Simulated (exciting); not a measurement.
Consider HfPbO3, space group Pm-3m.

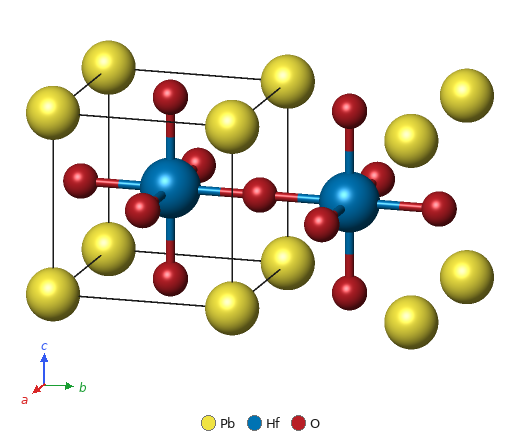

The structure (lead yellow, hafnium blue, oxygen red). 1×2×1 cells are drawn. Some periodic images of atoms are drawn too.

```cif
data_structure
_symmetry_space_group_name_H-M 'P 1'
_symmetry_Int_Tables_number 1
_cell_length_a 4.1555
_cell_length_b 4.1555
_cell_length_c 4.1555
_cell_angle_alpha 90.000
_cell_angle_beta 90.000
_cell_angle_gamma 90.000
_cell_volume 71.76
loop_
_atom_site_label
_atom_site_type_symbol
_atom_site_fract_x
_atom_site_fract_y
_atom_site_fract_z
_atom_site_occupancy
Pb1 Pb 0.00000 0.00000 0.00000 1
Hf2 Hf 0.50000 0.50000 0.50000 1
O3 O 0.50000 0.50000 0.00000 1
O4 O 0.50000 0.00000 0.50000 1
O5 O 0.00000 0.50000 0.50000 1
```

Absorber: atom 3, with 2 Hf at 2.08 Å (linear, site symmetry 4/mmm). Method: exciting, all-electron LAPW+lo, LDA, exchange and screened direct term (singlet BSE), 4×4×4 shifted k points, 31 conduction bands, |G+q| up to 3 bohr⁻¹, full RPA screening with nempty = 57, Lorentzian half width 0.45 eV.

Question: Predict the O K near-edge structure at this level.

Bound core exciton? Undecided on this mesh: the first bright state (over 5 % of the brightest) lies at 0.35 eV from the Kohn–Sham onset and at -0.08 eV from the lowest bare transition of its own mesh; weaker or dark states reach down to -0.01 eV. Maxima (height): 1.0 eV (1.00), 6.8 eV (0.40), 8.6 eV (0.77) and 15.4 eV (0.34).

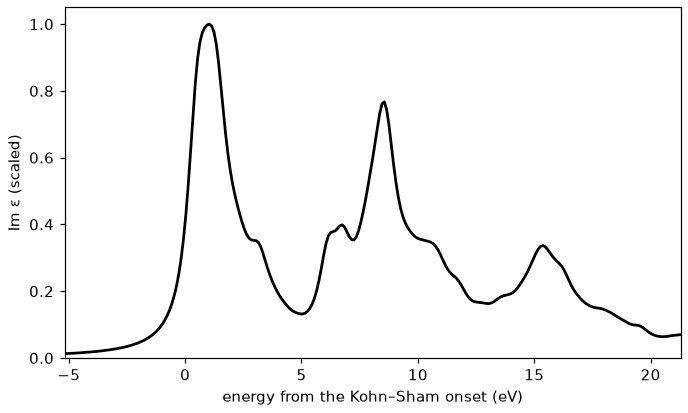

Energy from the Kohn–Sham onset, core level to the lowest empty state found on the meshes used; Im ε in relative units.

With 64 k points the binding energies are rough, and fine structure above the first lines is partly noise of the mesh. Exchange and the short-range direct term aren't converged in the kernel cutoff. The zero comes from the unshifted 4×4×4 ground-state mesh; it is exact only where the band minimum lies on that mesh. The Kohn–Sham onset, 502 eV, is no photon energy: the scale needs a rigid shift. Bands and screening come from semilocal DFT, whose small gap overscreens. Vibrations and energy-dependent lifetimes are left out. The structure is a Materials Project entry, computed there, and may be a hypothetical form.

Wall times in the study that this comes from, which may hold more runs than are used here (exciting, LDA, LAPW, HfPbO3, 5 atoms), on shared hosts:

| run | k-mesh | empty bands | hardware | runs | wall time |
| --- | --- | --- | --- | --- | --- |
| SCF | 4×4×4 | – | 2 MPI ranks of Intel Xeon at 2.50GHz (Skylake/Cascade Lake) | 2 | 4.2 to 4.5 min each |
| core-level BSE | 4×4×4 | 31 | 2 MPI ranks of Intel Xeon at 2.50GHz (Skylake/Cascade Lake) | 1 | 83 min |
| independent-particle core spectrum, from stored matrix elements | 4×4×4 | 31 | 2 threads of Intel Xeon at 2.50GHz (Skylake/Cascade Lake) | 1 | 7.5 s |
| core-level BSE without the direct term, from stored matrix elements | 4×4×4 | 31 | 2 threads of Intel Xeon at 2.50GHz (Skylake/Cascade Lake) | 1 | 2 min |
| core-level BSE without exchange, from stored matrix elements | 4×4×4 | 31 | 2 threads of Intel Xeon at 2.50GHz (Skylake/Cascade Lake) | 1 | 2 min |
| SCF (altered settings) | 4×4×4 | – | 2 MPI ranks of Intel Xeon at 2.50GHz (Skylake/Cascade Lake) | 1 | 2.2 min |
| core-level BSE (altered settings) | 2×2×2 | 31 | 2 MPI ranks of Intel Xeon at 2.50GHz (Skylake/Cascade Lake) | 1 | 6.4 min |

Each time is that of one step. Some steps read the files of earlier runs, which need not all be listed here.

[Banner, clock and machine lines of the logs are left out without a mark of their own.]

[Logs are printed without paths, hosts, clocks, repeated set-up lines and the standing remarks that a program may print on its own settings, such as how far it seeks lower states.]

[Hosts, paths, dates, database ids (printed as entryN), source tags and the programs' standing remarks are cut or masked in the printed files.]
